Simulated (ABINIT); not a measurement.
# The band structure of MgS

MgS in the cubic space group F4̄3m, a = 5.666 Å. The bands below were taken from an LDA calculation by ABINIT (a plane-wave cutoff of 1034 eV). Dots are the computed points. Zero is the top of the valence band.

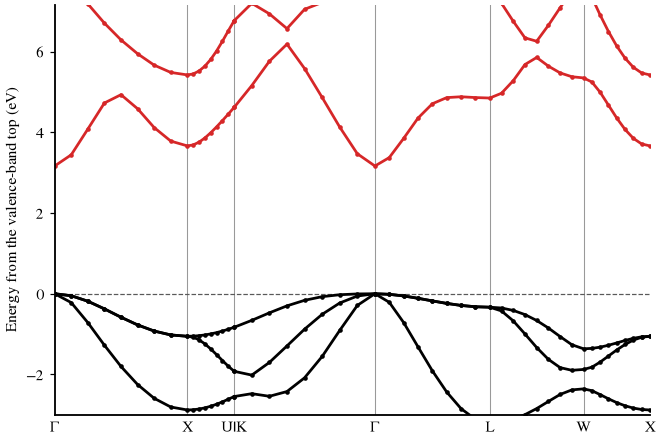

Both band edges lie at Γ on this path. The gap is 3.17 eV and direct on this path, to within 0.01 eV. Gaps from LDA tend to fall short of measured ones, often by a third or more. This is not the usual form of MgS, which has the space group Fm3̄m.

| point | highest filled (eV) | lowest empty (eV) | difference (eV) |
| --- | --- | --- | --- |
| Γ | 0.00 | 3.17 | 3.17 |
| X | −1.05 | 3.66 | 4.72 |
| U | −0.83 | 4.62 | 5.45 |
| K | −0.83 | 4.62 | 5.45 |
| L | −0.33 | 4.85 | 5.18 |
| W | −1.36 | 5.35 | 6.71 |

Wall times in the study that this comes from, which may hold more runs than are used here (ABINIT, LDA, MgS, 2 atoms, cutoff 38 Ha), all on 4 MPI ranks of Arm Neoverse V1, shared host:

| run | k-mesh | wall time |
| --- | --- | --- |
| SCF | 6×6×6 | 9.4 s |
| bands | – | 13 s |

Each time is that of one step. Some steps read the files of earlier runs, which need not all be listed here.
